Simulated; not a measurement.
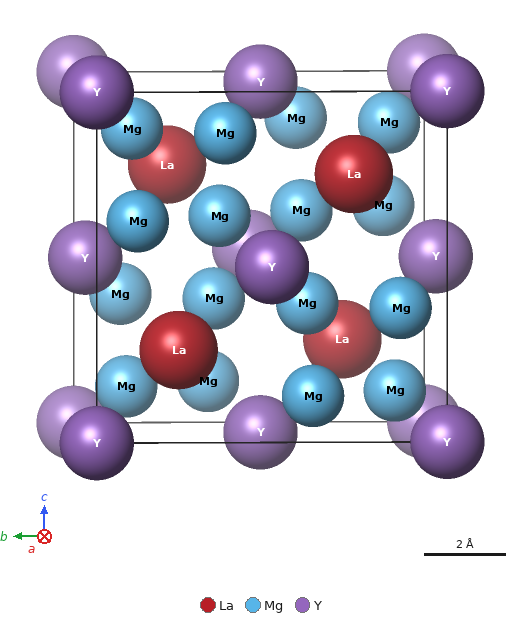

**Figure 1.** The structure (spheres-only view of the cell 4 times as large as that of the calculation, set on its symmetry axes, seen at an oblique angle). An atom can appear more than once, as a periodic image.

## Single-point calculation, with input and output: LaYMg$_{4}$

LaYMg$_{4}$ (F-43m, 6 atoms in the cell), computed with DFT PBEsol, scalar-relativistic, plane waves, PAW, no spin polarisation.

The structure derives from a Materials Project entry.

## What the program printed
```
Engine: dft, x86_64-unknown-linux-gnu
Pseudopotentials: kind: paw
Pseudopotential: La, paw, valence charge 11, recommended cutoff 420 eV (normal), La.paw
Pseudopotential: Mg, paw, valence charge 10, recommended cutoff 420 eV (normal), Mg.paw
Pseudopotential: Y, paw, valence charge 11, recommended cutoff 420 eV (normal), Y.paw
Functional definition: PBEsol
  exchange = pbesol_x
  correlation = pbesol_c
Crystal: 6 atoms, lattice volume = 164.321 Å³
Basis set: ecut = 420 eV, 3215 PW (Γ), exchange–correlation on 90×90×90 points (8 copies of the dense FFT grid, shifted against one another)
Bands: 38, of which v1, the nominal top of the filled ones, is band 31 counted from 1 (30 counted from 0)
Symmetry: 24 space group operations
Space group: F-43m (ITA 216), of the structure as read, at distance tolerance 5.5e-5 Å
k-points: 8 of 64 (time reversal used)
Non-local potential: La, projectors of the file, l = 0: 3, l = 1: 2, l = 2: 2, l = 3: 3
Non-local potential: Mg, projectors of the file, l = 0: 3, l = 1: 2, l = 2: 1
Non-local potential: Y, projectors of the file, l = 0: 3, l = 1: 2, l = 2: 2, l = 3: 1
PAW form: soft (Blöchl's): semilocal exchange-correlation on the pseudo side does not see the compensation charge
PAW frozen core: La, regenerated for the run's functional, and the local potential with it (the file was generated under x = pbe(κ = 0.804, μ = 0.2195149727645171), c = pbe(β = 0.06672455060314922))
PAW frozen core: Mg, regenerated for the run's functional, and the local potential with it (the file was generated under x = pbe(κ = 0.804, μ = 0.2195149727645171), c = pbe(β = 0.06672455060314922))
PAW frozen core: Y, regenerated for the run's functional, and the local potential with it (the file was generated under x = pbe(κ = 0.804, μ = 0.2195149727645171), c = pbe(β = 0.06672455060314922))
PAW one-centre angular grid: La, 590 points (default); XC on 64 Gauss nodes
PAW one-centre angular grid: Mg, 110 points (default); XC on 64 Gauss nodes
PAW one-centre angular grid: Y, 590 points (default); XC on 64 Gauss nodes
Initial density: superposition of atomic densities (neutral atoms: chi_scale 0, normalization atom), corrected by the library's trained network
Initial wavefunctions: pseudopotential atomic-orbital guess
Functional: x = pbesol(κ = 0.804, μ = 0.12345679012345678), c = pbesol(β = 0.046)
SCF iter   1: F=—  HF=-17605.037218 eV  |F-HF|=—  |Δ(HF+E_count)|=         —  Δρ=2.90e-3  dr2=3.11e-2  ethr=1.77e-3  ⟨swp⟩=6.8  Hψ=1247  notcnv=0
preconditioner: auto → Kerker (q_TF=auto, 2.319 Å⁻¹)  [metal: Δε(μ)=0.046 eV  Ē_g=2.918 eV  σ=0.100 eV  W_gap=0.25  n_scr=26 (ndim 8)  ℏωp=10.8 eV  f_vac=0.000  D(μ)=9.10/eV (n_scr^D=88)]
SCF iter   2: F=—  HF=-17605.033639 eV  |F-HF|=—  |Δ(HF+E_count)|=   3.58e-3  Δρ=1.24e-3  dr2=5.48e-3  ethr=5.01e-5  ⟨swp⟩=2.8  Hψ=518  notcnv=0  defer=7
SCF iter   3: F=—  HF=-17605.032706 eV  |F-HF|=—  |Δ(HF+E_count)|=   9.33e-4  Δρ=4.47e-4  dr2=8.62e-4  ethr=8.84e-6  ⟨swp⟩=2.0  Hψ=354  notcnv=0  defer=7
SCF iter   4: F=—  HF=-17605.032520 eV  |F-HF|=—  |Δ(HF+E_count)|=   1.86e-4  Δρ=7.70e-5  dr2=1.57e-5  ethr=1.39e-6  ⟨swp⟩=2.0  Hψ=371  notcnv=0  defer=7
SCF iter   5: F=—  HF=-17605.032580 eV  |F-HF|=—  |Δ(HF+E_count)|=   6.00e-5  Δρ=3.59e-5  dr2=3.36e-6  ethr=2.53e-8  ⟨swp⟩=2.1  Hψ=439  notcnv=0  defer=7
SCF iter   6: F=-17605.032580 eV  HF=-17605.032580 eV  |F-HF|=2.91e-8  |Δ(HF+E_count)|=   3.36e-7  Δρ=6.27e-6  dr2=9.40e-8  ethr=1.61e-10  ⟨swp⟩=8.8  Hψ=1534  notcnv=0
SCF 1 converged in 6 iterations: F = -17605.032580 eV  dr2 = 9.40e-8
  greatest PAW one-centre occupation: 1.000 electrons in one spin orbital (limit 2), on the Mg atom at site 4 (counted from 0), in its partial waves of l = 0
SCF converged after 6 iterations
Free energy (F): -17605.032580 eV
Harris-Foulkes:  -17605.032580 eV  (|F-HF|=2.91e-8)
Internal energy: -17604.986836 eV  (E = F + TS)
E sigma→0 (E₀):  -17605.009708 eV
Entropy (-TS):   -0.045744 eV (-7.624 meV/atom)
Fermi energy:    7.338891 eV
--- Per-component energies (eV) ---
  E_band       = -1575.345980
  E_kinetic    = 793.072168
  E_local      = -7598.003298  (includes V_loc(G=0)·N_el)
  E_nonlocal   = 533.467144
  E_hartree    = 2705.059523
  E_xc         = -420.608144
  E_vxc        = -488.635328  (∫ρ·V_xc dr)
  E_paw        = -9226.255018  (= ΣΔE_a)
  E_vpaw       = -225.376146  (= ΣTr[D̂ρ^β])
  E_aug_tail   = -0.000005  (compensation charges beyond the density's cutoff)
  E_ewald      = -4392.272938
  E_core_change = 0.553731  (= ΣΔE_core)
  E_smearing   = -0.045744  (= −TS)
  E_closure    = 0.000000  (closes the sum)
  Σ components = -17605.032580   (vs F -17605.032580, Δ=0.00e0)
--- Forces (eV/Å), atoms counted from 1 ---
  atom   1  La    -0.00000000     0.00000000     0.00000000
  atom   2  Mg     0.00560801    -0.00560801     0.00560801
  atom   3  Mg     0.00560801     0.00560801    -0.00560801
  atom   4  Mg    -0.00560801    -0.00560801    -0.00560801
  atom   5  Mg    -0.00560801     0.00560801     0.00560801
  atom   6  Y      0.00000000     0.00000000    -0.00000000
  max |Σ_I F_I| component: 7.00e-17 eV/Å
--- Stress (GPa, compression-positive) ---
       -1.528763      -0.000000      -0.000000
        0.000000      -1.528763       0.000000
        0.000000       0.000000      -1.528763
  P = ⅓ Tr σ = -1.5288 GPa (-15.288 kbar)
--- Band table (eV; the first three rows and the last of 8) ---
  k-point 0: bands = ["-67.8408", "-67.8374", "-67.8374", "-67.8374", "-35.7898", "-34.8322", "-34.8000", "-34.8000", "-34.8000", "-34.7739", "-34.7739", "-34.7680", "-34.7680", "-34.7680", "-34.7598", "-34.7598", "-34.7598", "-25.5672", "-15.7749", "-15.7749", "-15.7749", "-9.2540", "-9.2540", "-9.2540", "1.4671", "6.3268", "6.3268", "6.3268", "6.3362", "6.4429", "6.4429", "6.7489", "6.7489", "6.7489", "8.3680", "8.9268", "8.9268", "8.9268"]
  k-point 1: bands = ["-67.8405", "-67.8378", "-67.8374", "-67.8374", "-35.7898", "-34.8285", "-34.8018", "-34.7992", "-34.7992", "-34.7730", "-34.7730", "-34.7699", "-34.7680", "-34.7680", "-34.7615", "-34.7615", "-34.7598", "-25.5672", "-15.7752", "-15.7752", "-15.7751", "-9.2602", "-9.2541", "-9.2541", "1.8881", "4.7018", "5.8087", "5.8087", "6.1041", "6.7115", "6.7115", "7.3985", "7.3985", "7.8051", "8.7224", "8.9029", "8.9029", "8.9733"]
  k-point 2: bands = ["-67.8400", "-67.8383", "-67.8374", "-67.8374", "-35.7898", "-34.8237", "-34.8047", "-34.7983", "-34.7983", "-34.7718", "-34.7717", "-34.7717", "-34.7681", "-34.7681", "-34.7636", "-34.7636", "-34.7598", "-25.5672", "-15.7754", "-15.7754", "-15.7753", "-9.2663", "-9.2542", "-9.2542", "2.7965", "3.3324", "5.5755", "5.5755", "6.1579", "7.0785", "7.0785", "7.2434", "7.6739", "7.6739", "8.8682", "8.8934", "8.8934", "8.9455"]
  k-point 7: bands = ["-67.8391", "-67.8391", "-67.8374", "-67.8374", "-35.7899", "-34.8147", "-34.8144", "-34.7966", "-34.7966", "-34.7727", "-34.7726", "-34.7694", "-34.7693", "-34.7656", "-34.7655", "-34.7629", "-34.7629", "-25.5671", "-15.7764", "-15.7760", "-15.7740", "-9.2632", "-9.2599", "-9.2553", "3.3234", "3.4622", "4.7430", "4.8977", "6.6467", "6.8262", "7.3383", "7.8080", "7.9795", "8.0019", "8.5562", "8.6777", "8.8179", "8.8650"]
```

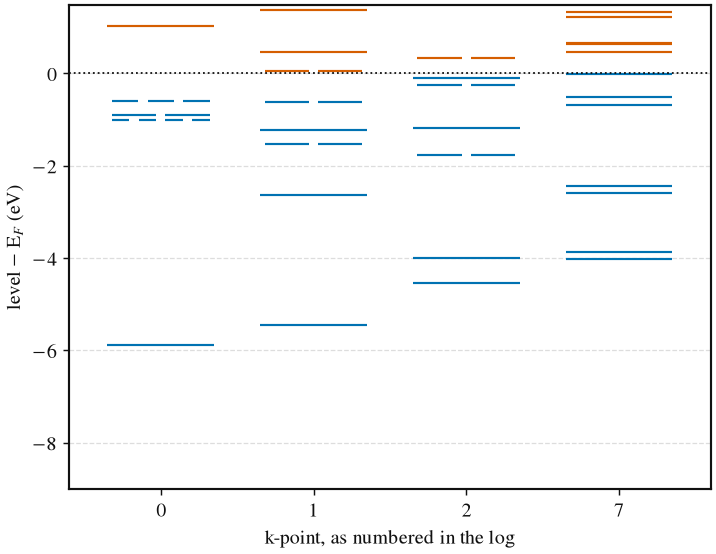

**Figure 2.** Kohn–Sham levels near the Fermi level (dotted) at the few k-points that the log prints; levels within 0.02 eV of each other stand side by side. The system is metallic on the full mesh.

The run was set up as follows.

## Input file
```yaml
crystal:
  lattice:
    - [0.0, 4.34731718, 4.34731718]
    - [4.34731718, 0.0, 4.34731718]
    - [4.34731718, 4.34731718, 0.0]
  atoms:
    - { symbol: La, position: [0.25, 0.25, 0.25] }
    - { symbol: Mg, position: [0.62511767, 0.12464699, 0.62511767] }
    - { symbol: Mg, position: [0.62511767, 0.62511767, 0.12464699] }
    - { symbol: Mg, position: [0.62511767, 0.62511767, 0.62511767] }
    - { symbol: Mg, position: [0.12464699, 0.62511767, 0.62511767] }
    - { symbol: "Y", position: [0.0, 0.0, 0.0] }
basis:
  ecutwfc: 420
kpoints:
  mp_grid: { grid: [4, 4, 4] }
hamiltonian:
  xc: pbesol
scf:
  occupations: { method: gaussian, width: 0.1 }
output:
  forces: true
  stress: true
  eigenvalues: true
```

Run as:
```bash
dft run input.yaml --threads 8 --pin off --max-ram 14336MiB --backend cpu --events-out ev --progress --plain --runs-dir out
```

## Summary

| quantity | value |
| --- | --- |
| outcome | converged |
| space group (tolerance 0.01 Å) | F-43m (216) |
| electrons treated | 62 |
| free energy | −17605.0326 eV |
| Fermi energy | 7.339 eV |
| gap on the k-point mesh | none (metallic) |
| pressure | −1.53 GPa |
| largest force (length of the vector) | 0.010 eV/Å |
| hardware | 8 threads of Intel Xeon (Sapphire Rapids), 64 GiB of memory available, shared host |
| wall time | 0.99 s (CPU time 4.8 s) |
| peak memory | 0.6 GiB |
